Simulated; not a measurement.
# NiS: geometry relaxation (part 1 of 3)

System: NiS (P6₃/mmc, 4 atoms in the cell).
Method: DFT r2SCAN, scalar-relativistic, plane waves, PAW, spin-polarised.

The structure derives from an entry of the Crystallography Open Database. It belongs to a series of runs on one base structure; here: volume × 0.97, shape and atoms relaxed.

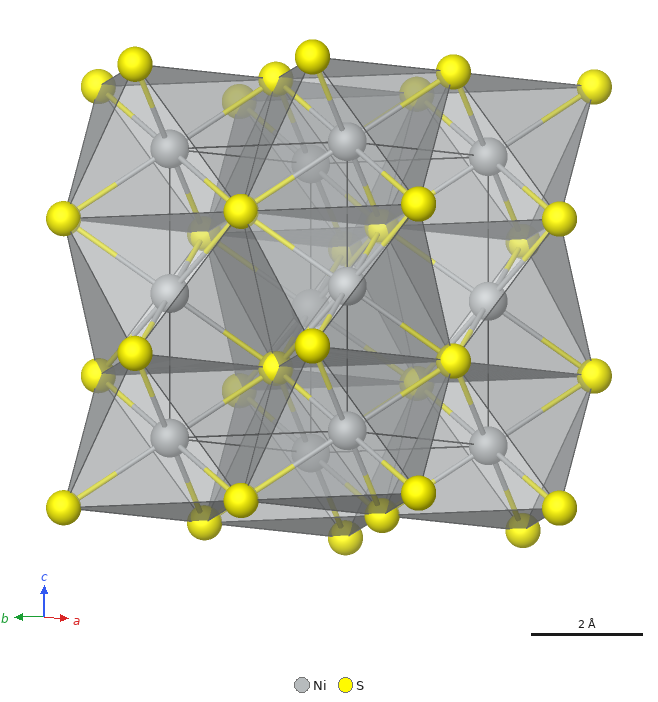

The starting structure (polyhedral view of the cell of the calculation, seen at an oblique angle; polyhedra are completed across the faces of the cell). An atom can appear more than once, as a periodic image.

**The input**
```yaml
crystal:
  lattice:
    - [3.392408384, 0.0, 0.0]
    - [-1.696204192, 2.9379118406, 0.0]
    - [0.0, 0.0, 5.2713565912]
  atoms:
    - { symbol: Ni, position: [0.0, 0.0, 0.0], spin: 0.92 }
    - { symbol: Ni, position: [0.0, 0.0, 0.5], spin: 0.92 }
    - { symbol: S, position: [0.3333333333, 0.6666666667, 0.25], spin: 0.16 }
    - { symbol: S, position: [0.6666666667, 0.3333333333, 0.75], spin: 0.16 }
basis:
  ecutwfc: 500
kpoints:
  mp_grid: { grid: [12, 12, 8] }
hamiltonian:
  xc: r2scan
scf:
  occupations: { method: gaussian, width: 0.1 }
output:
  forces: true
  stress: true
  eigenvalues: true
  populations: true
magnetization:
  spin_polarized: true
relax:
  adjacent_minimum: "off"
  f_tol: 0.01
  max_steps: 30
  cell: { stress_tol: 0.1, fix: [volume] }
```

Launch command:
```bash
dft run input.yaml --threads 1 --pin off --max-ram 2560MiB --backend cpu --events-out ev --progress --plain --runs-dir out
```

**Output**
```
Engine: dft, x86_64-unknown-linux-gnu
Pseudopotentials: kind: paw
Pseudopotential: Ni, paw, valence charge 18, recommended cutoff 500 eV (meta_gga), Ni.paw
Pseudopotential: S, paw, valence charge 6, recommended cutoff 500 eV (meta_gga), S.paw
Functional definition: r2SCAN
  parameter k0 = 0.174
  parameter k1 = 0.065
  parameter a1 = 4.9479
  exchange = r2scan_x(k0 = k0, k1 = k1, a1 = a1)
  correlation = r2scan_c
Crystal: 4 atoms, lattice volume = 52.537 Å³
Basis set: ecut = 500 eV, 1339 PW (Γ), exchange–correlation on 100×100×160 points (64 copies of the dense FFT grid, shifted against one another)
Bands: 31, of which v1, the nominal top of the filled ones, is band 24 counted from 1 (23 counted from 0)
Symmetry: 24 space group operations
Space group: P63/mmc (ITA 194), of the structure as read, at distance tolerance 3.7e-5 Å
Magnetic group: BNS 194.263 (UNI 1493), of the structure as read, at distance tolerance 3.7e-5 Å
k-points: 95 of 1152
Non-local potential: Ni, projectors of the file, l = 0: 3, l = 1: 2, l = 2: 3, l = 3: 1
Non-local potential: S, projectors of the file, l = 0: 2, l = 1: 2, l = 2: 2
PAW form: soft (Blöchl's): semilocal exchange-correlation on the pseudo side does not see the compensation charge
PAW frozen core: Ni, regenerated for the run's functional (the file was generated under x = pbe(κ = 0.804, μ = 0.2195149727645171), c = pbe(β = 0.06672455060314922))
PAW frozen core: S, regenerated for the run's functional (the file was generated under x = pbe(κ = 0.804, μ = 0.2195149727645171), c = pbe(β = 0.06672455060314922))
PAW one-centre angular grid: Ni, 590 points (default); XC on 160 Gauss nodes
PAW one-centre angular grid: S, 302 points (default); XC on 160 Gauss nodes
Initial density: superposition of atomic densities (chi_scale 0.1, normalization cell)
Starting moments: Σ|m| = 2.16 μB on 4 of 4 sites
Initial wavefunctions: pseudopotential atomic-orbital guess
Functional: x = r2scan, c = r2scan; τ floored in thin density (d = 2e-4 eV/Å³)
iter 1 solved again at ethr=2.70e-3 eV; its pass at ethr=3.10e-3 eV (dr2=1.30e0 eV) is discarded
SCF iter   1: F=—  HF=-13499.672133 eV  |F-HF|=—  |Δ(HF+E_count)|=         —  Δρ=4.57e-2 (↑2.67e-2 ↓4.57e-2)  dr2=1.21e0  dr2_τ=1.39e-2  dr2_m=8.09e-2  M=1.727 μB ∫|m|=1.737 μB  β_m=1.00  ethr=2.70e-3  ⟨swp⟩=3.2  Hψ=36341  notcnv=0  defer=1
Mixer restart at iter 1: flushing history
preconditioner: auto → Kerker (q_TF=auto, 2.688 Å⁻¹)  [metal: Δε(μ)=0.002 eV  Ē_g=9.614 eV  σ=0.100 eV  W_gap=0.01  n_scr=22 (ndim 8)  ℏωp=29.0 eV  f_vac=0.000  D(μ)=3.47/eV (n_scr^D=34)]
spin=Collinear: Kerker preconditioning applied to the charge; magnetization (m = ρ↑ − ρ↓) channel mixes plain (no charge-response kernel on spin).
SCF iter   2: F=—  HF=-13499.676027 eV  |F-HF|=—  |Δ(HF+E_count)|=   3.89e-3  Δρ=2.66e-2 (↑2.16e-2 ↓2.66e-2)  dr2=7.87e-1  dr2_τ=1.06e-2  dr2_m=4.32e-3  M=1.639 μB ∫|m|=1.668 μB  β_m=1.00  ethr=2.53e-3  ⟨swp⟩=3.8  Hψ=12507  notcnv=0  defer=149  κ⁻¹=1.0e0(r=1)
SCF iter   3: F=—  HF=-13502.382932 eV  |F-HF|=—  |Δ(HF+E_count)|=    2.71e0  Δρ=1.61e-2 (↑1.37e-2 ↓1.61e-2)  dr2=3.66e-1  dr2_τ=4.70e-3  dr2_m=3.07e-3  M=1.584 μB ∫|m|=1.617 μB  β_m=1.00  ethr=1.64e-3  ⟨swp⟩=2.9  Hψ=10421  notcnv=0  defer=326  κ⁻¹=3.3e-1(r=2)
SCF iter   4: F=—  HF=-13503.571225 eV  |F-HF|=—  |Δ(HF+E_count)|=    1.19e0  Δρ=5.99e-3 (↑5.99e-3 ↓5.54e-3)  dr2=7.44e-2  dr2_τ=2.84e-4  dr2_m=7.23e-4  M=1.539 μB ∫|m|=1.563 μB  β_m=1.00  ethr=7.63e-4  ⟨swp⟩=2.7  Hψ=9857  notcnv=0  defer=326  κ⁻¹=7.0e-2(r=3)
SCF iter   5: F=—  HF=-13503.508858 eV  |F-HF|=—  |Δ(HF+E_count)|=         —  Δρ=4.59e-3 (↑4.59e-3 ↓4.21e-3)  dr2=2.99e-2  dr2_τ=7.05e-4  dr2_m=2.83e-4  M=1.525 μB ∫|m|=1.542 μB  β_m=1.00  ethr=1.55e-4  ⟨swp⟩=2.5  Hψ=11433  notcnv=0  defer=327
Mixer restart at iter 5: flushing history
SCF iter   6: F=—  HF=-13503.895724 eV  |F-HF|=—  |Δ(HF+E_count)|=         —  Δρ=5.22e-2 (↑4.63e-2 ↓5.22e-2)  dr2=5.14e-2  dr2_τ=6.51e-3  dr2_m=1.16e0  M=0.362 μB ∫|m|=0.480 μB  β_m=1.00  ethr=6.23e-5  ⟨swp⟩=1.8  Hψ=6195  notcnv=0  defer=327
Mixer restart at iter 6: flushing history
SCF iter   7: F=—  HF=-13503.616424 eV  |F-HF|=—  |Δ(HF+E_count)|=   2.79e-1  Δρ=1.19e-2 (↑1.19e-2 ↓7.34e-3)  dr2=1.01e-1  dr2_τ=2.41e-4  dr2_m=3.23e-3  M=0.357 μB ∫|m|=0.390 μB  β_m=1.00  ethr=1.04e-4  ⟨swp⟩=2.1  Hψ=11210  notcnv=0  defer=327
SCF iter   8: F=—  HF=-13503.608841 eV  |F-HF|=—  |Δ(HF+E_count)|=   7.58e-3  Δρ=3.17e-3 (↑3.17e-3 ↓1.89e-3)  dr2=7.91e-3  dr2_τ=2.15e-4  dr2_m=3.81e-4  M=0.342 μB ∫|m|=0.358 μB  β_m=1.00  ethr=1.04e-4  ⟨swp⟩=2.8  Hψ=11936  notcnv=0  defer=313  κ⁻¹=1.0e0(r=1)
SCF iter   9: F=—  HF=-13503.612300 eV  |F-HF|=—  |Δ(HF+E_count)|=   3.46e-3  Δρ=2.19e-3 (↑2.19e-3 ↓9.59e-4)  dr2=3.31e-3  dr2_τ=8.83e-6  dr2_m=3.35e-4  M=0.319 μB ∫|m|=0.329 μB  β_m=1.00  ethr=1.65e-5  ⟨swp⟩=2.2  Hψ=7669  notcnv=0  defer=313  κ⁻¹=6.9e-3(r=2)
SCF iter  10: F=—  HF=-13503.613270 eV  |F-HF|=—  |Δ(HF+E_count)|=   9.70e-4  Δρ=1.15e-3 (↑1.15e-3 ↓5.41e-4)  dr2=8.70e-4  dr2_τ=3.89e-6  dr2_m=1.91e-4  M=0.288 μB ∫|m|=0.294 μB  β_m=1.00  ethr=6.90e-6  ⟨swp⟩=2.2  Hψ=7798  notcnv=0  defer=313  κ⁻¹=1.6e-3(r=3)
SCF iter  11: F=—  HF=-13503.613742 eV  |F-HF|=—  |Δ(HF+E_count)|=   4.72e-4  Δρ=8.39e-4 (↑3.29e-4 ↓8.39e-4)  dr2=1.33e-4  dr2_τ=1.52e-6  dr2_m=9.63e-5  M=0.238 μB ∫|m|=0.242 μB  β_m=1.00  ethr=1.81e-6  ⟨swp⟩=2.0  Hψ=9494  notcnv=0  defer=313  κ⁻¹=2.7e-4(r=4)
SCF iter  12: F=—  HF=-13503.614679 eV  |F-HF|=—  |Δ(HF+E_count)|=   9.37e-4  Δρ=9.14e-4 (↑2.23e-4 ↓9.14e-4)  dr2=2.11e-4  dr2_τ=1.32e-6  dr2_m=1.15e-4  M=0.217 μB ∫|m|=0.223 μB  β_m=1.00  ethr=2.78e-7  ⟨swp⟩=2.3  Hψ=10523  notcnv=0  defer=313  κ⁻¹=2.2e-5(r=5)
SCF iter  13: F=—  HF=-13503.614796 eV  |F-HF|=—  |Δ(HF+E_count)|=   1.17e-4  Δρ=8.11e-4 (↑2.23e-4 ↓8.11e-4)  dr2=1.34e-4  dr2_τ=8.95e-7  dr2_m=1.09e-4  M=0.209 μB ∫|m|=0.214 μB  β_m=1.00  ethr=2.78e-7  ⟨swp⟩=1.7  Hψ=6698  notcnv=0  defer=313  κ⁻¹=6.1e-6(r=6)
SCF iter  14: F=—  HF=-13503.615656 eV  |F-HF|=—  |Δ(HF+E_count)|=   8.60e-4  Δρ=3.79e-4 (↑1.21e-4 ↓3.79e-4)  dr2=4.00e-5  dr2_τ=3.05e-7  dr2_m=2.85e-5  M=0.140 μB ∫|m|=0.144 μB  β_m=1.00  ethr=2.78e-7  ⟨swp⟩=2.0  Hψ=10326  notcnv=0  defer=313  κ⁻¹=1.5e-6(r=7)
SCF iter  15: F=—  HF=-13503.616170 eV  |F-HF|=—  |Δ(HF+E_count)|=   5.13e-4  Δρ=3.56e-4 (↑3.56e-4 ↓1.18e-4)  dr2=2.08e-5  dr2_τ=1.23e-7  dr2_m=2.59e-5  M=0.107 μB ∫|m|=0.109 μB  β_m=1.00  ethr=8.34e-8  ⟨swp⟩=2.3  Hψ=10631  notcnv=0  defer=313  κ⁻¹=1.5e-6(r=8)
SCF iter  16: F=—  HF=-13503.616265 eV  |F-HF|=—  |Δ(HF+E_count)|=   9.55e-5  Δρ=3.69e-4 (↑3.69e-4 ↓7.65e-5)  dr2=3.53e-5  dr2_τ=1.37e-7  dr2_m=2.13e-5  M=0.097 μB ∫|m|=0.100 μB  β_m=1.00  ethr=4.33e-8  ⟨swp⟩=2.0  Hψ=8344  notcnv=0  defer=313  κ⁻¹=4.2e-6(r=8)
SCF iter  17: F=—  HF=-13503.616351 eV  |F-HF|=—  |Δ(HF+E_count)|=   8.58e-5  Δρ=2.94e-4 (↑2.94e-4 ↓2.56e-4)  dr2=6.82e-7  dr2_τ=1.36e-7  dr2_m=3.60e-5  M=0.096 μB ∫|m|=0.098 μB  β_m=1.00  ethr=4.33e-8  ⟨swp⟩=2.0  Hψ=8708  notcnv=0  defer=313  κ⁻¹=4.2e-6(r=8)
SCF iter  18: F=—  HF=-13503.616149 eV  |F-HF|=—  |Δ(HF+E_count)|=   2.02e-4  Δρ=3.47e-4 (↑3.47e-4 ↓2.82e-4)  dr2=1.34e-6  dr2_τ=1.72e-7  dr2_m=4.74e-5  M=0.116 μB ∫|m|=0.119 μB  β_m=1.00  ethr=1.42e-9  ⟨swp⟩=3.0  Hψ=12942  notcnv=0  defer=313  κ⁻¹=5.7e-6(r=8)
SCF iter  19: F=—  HF=-13503.616716 eV  |F-HF|=—  |Δ(HF+E_count)|=   5.67e-4  Δρ=1.39e-4 (↑1.39e-4 ↓7.14e-5)  dr2=2.07e-6  dr2_τ=2.13e-8  dr2_m=5.25e-6  M=0.038 μB ∫|m|=0.039 μB  β_m=1.00  ethr=1.42e-9  ⟨swp⟩=4.1  Hψ=17419  notcnv=0  defer=313  κ⁻¹=2.7e-5(r=8)
SCF iter  20: F=—  HF=-13503.616779 eV  |F-HF|=—  |Δ(HF+E_count)|=   6.30e-5  Δρ=3.54e-5 (↑1.53e-5 ↓3.54e-5)  dr2=2.00e-7  dr2_τ=1.61e-9  dr2_m=2.59e-7  M=0.013 μB ∫|m|=0.013 μB  β_m=1.00  ethr=1.42e-9  ⟨swp⟩=3.3  Hψ=14822  notcnv=0  defer=313  κ⁻¹=2.7e-5(r=8)
SCF iter  21: F=—  HF=-13503.616779 eV  |F-HF|=—  |Δ(HF+E_count)|=   5.44e-8  Δρ=3.79e-5 (↑3.79e-5 ↓2.10e-5)  dr2=1.71e-7  dr2_τ=1.50e-9  dr2_m=3.94e-7  M=0.014 μB ∫|m|=0.014 μB  β_m=1.00  ethr=4.16e-10  ⟨swp⟩=2.3  Hψ=10590  notcnv=0  defer=312  κ⁻¹=2.1e-5(r=8)
SCF iter  22: F=—  HF=-13503.616789 eV  |F-HF|=—  |Δ(HF+E_count)|=   1.02e-5  Δρ=9.88e-6 (↑9.88e-6 ↓8.69e-6)  dr2=1.71e-8  dr2_τ=4.19e-10  dr2_m=2.75e-8  M=0.005 μB ∫|m|=0.005 μB  β_m=1.00  ethr=3.55e-10  ⟨swp⟩=3.0  Hψ=13066  notcnv=0  defer=312  κ⁻¹=9.8e-6(r=8)
SCF iter  23: F=—  HF=-13503.616790 eV  |F-HF|=—  |Δ(HF+E_count)|=   6.47e-7  Δρ=8.91e-6 (↑6.43e-6 ↓8.91e-6)  dr2=1.68e-8  dr2_τ=2.17e-10  dr2_m=1.33e-8  M=-0.001 μB ∫|m|=0.001 μB  β_m=1.00  ethr=3.56e-11  ⟨swp⟩=3.0  Hψ=15142  notcnv=0  defer=312  κ⁻¹=1.3e-5(r=8)
SCF iter  24: F=—  HF=-13503.616790 eV  |F-HF|=—  |Δ(HF+E_count)|=   2.26e-7  Δρ=9.25e-6 (↑7.47e-6 ↓9.25e-6)  dr2=1.36e-8  dr2_τ=1.66e-10  dr2_m=2.17e-8  M=-0.002 μB ∫|m|=0.002 μB  β_m=1.00  ethr=3.50e-11  ⟨swp⟩=2.8  Hψ=11035  notcnv=0  defer=312  κ⁻¹=1.6e-6(r=8)
SCF iter  25: F=—  HF=-13503.616790 eV  |F-HF|=—  |Δ(HF+E_count)|=   2.00e-7  Δρ=2.41e-6 (↑1.29e-6 ↓2.41e-6)  dr2=1.75e-9  dr2_τ=9.38e-12  dr2_m=1.28e-9  M=-0.000 μB ∫|m|=0.000 μB  β_m=1.00  ethr=2.82e-11  ⟨swp⟩=3.0  Hψ=12583  notcnv=0  defer=312  κ⁻¹=7.1e-7(r=8)
SCF iter  26: F=—  HF=-13503.616790 eV  |F-HF|=—  |Δ(HF+E_count)|=   9.94e-8  Δρ=2.97e-6 (↑2.78e-6 ↓2.97e-6)  dr2=3.04e-10  dr2_τ=1.18e-11  dr2_m=3.70e-9  M=0.001 μB ∫|m|=0.001 μB  β_m=1.00  ethr=3.65e-12  ⟨swp⟩=3.1  Hψ=15036  notcnv=0  defer=312  κ⁻¹=6.9e-7(r=8)
SCF iter  27: F=—  HF=-13503.616790 eV  |F-HF|=—  |Δ(HF+E_count)|=   9.17e-8  Δρ=7.93e-7 (↑7.93e-7 ↓7.27e-7)  dr2=9.37e-11  dr2_τ=1.46e-12  dr2_m=2.51e-10  M=0.000 μB ∫|m|=0.000 μB  β_m=1.00  ethr=1.00e-12  ⟨swp⟩=3.1  Hψ=15123  notcnv=0  defer=312  κ⁻¹=1.5e-6(r=8)
SCF iter  28: F=—  HF=-13503.616790 eV  |F-HF|=—  |Δ(HF+E_count)|=   6.62e-9  Δρ=5.38e-7 (↑3.57e-7 ↓5.38e-7)  dr2=2.51e-11  dr2_τ=1.55e-12  dr2_m=8.93e-11  M=-0.000 μB ∫|m|=0.000 μB  β_m=1.00  ethr=1.00e-12  ⟨swp⟩=7.3  Hψ=27401  notcnv=0  κ⁻¹=3.7e-6(r=8)
SCF iter  29: F=-13503.616790 eV  HF=-13503.616790 eV  |F-HF|=2.73e-11  |Δ(HF+E_count)|=   1.68e-9  Δρ=2.03e-7 (↑1.57e-7 ↓2.03e-7)  dr2=7.50e-12  dr2_τ=1.05e-12  dr2_m=1.17e-11  M=0.000 μB ∫|m|=0.000 μB  ethr=1.00e-12  ⟨swp⟩=3.0  Hψ=15819  notcnv=0
WARN: the starting moments were not kept: the SCF closed with an absolute magnetisation of 5.7e-5 μB, where they sum to 2.16 μB in size (4 sites). That is at most 0.1 of that sum. Measured as dr2_m measures the in/out step, that magnetisation stands 3.1e-9 eV from none, at or under the dr2_threshold of 1.0e-7 eV: it is no larger than a step whose dr2_m would equal this threshold. The system may hold no moment; this SCF shows only that its start led to no more than that. To try another start: raise the starting moments (crystal.atoms[].spin, magnetization.per_species, magnetization.initial_magnetization, or on a non-collinear deck that types none of these the spinor_matrix: blocks that start its atoms; where the total moment is fixed, keep their sum and leave initial_magnetization as it is; typed ones take the place of any that the run laid by itself, positive ones on a crystal's lanthanoids without a Hubbard term where scf.initial_density.shell_occupations: [] is typed) or, if the notice of its spin-set hold's release reads "site moments contracting" or "site moments show no strong build", lengthen the hold (scf.mixing.spin_hold: { on: { confirm: 4 } }). Each may lead to a state that holds a moment. A second SCF, from the converged charge density, with the starting moments and any scf.initial_density.shell_occupations laid on it anew, would have followed, and was not run: the deck does not ask for one (magnetization.retry_lost_moments is false, the default). To let it run, set magnetization.retry_lost_moments: true and run the deck again, where that key's refused combinations let it; where memory then withholds it, that run's warning says so.
SCF 1 converged in 29 iterations: F = -13503.616790 eV  dr2 = 7.50e-12
  greatest PAW one-centre occupation: 1.002 electrons in one spin orbital (limit 2), on the Ni atom at site 1 (counted from 0), in its partial waves of l = 1
relax step   1: F+E_penalty+E_count = -13503.61678978 eV  Δ(F+E_penalty+E_count) = +0.000e0 eV  max|allowed force component| = 1.133e-16 eV/Å  Δτ_max = 0.0000 Å  P = +0.392 GPa  Ω = 52.537 Å³  fix = [volume]  reactions: volume +0.392 GPa  (29 SCF iters, dr2 threshold 1.00e-7 eV, accepted)
Initial density: handed on by an earlier stage of this run
Starting moments: Σ|m| = 2.16 μB on 4 of 4 sites; this step starts from the density that it was given
Initial wavefunctions: those handed on with the density
iter 1 solved again at ethr=4.49e-7 eV; its pass at ethr=3.10e-3 eV (dr2=2.16e-4 eV) is discarded
```

A run of the r2SCAN fixed-volume relaxation behind this (4 atoms in its input) needed 4.8 min of wall time on one thread of Arm Neoverse V1, with a peak memory of 0.67 GiB. The host was shared, so the time is rough. The program was a development build.
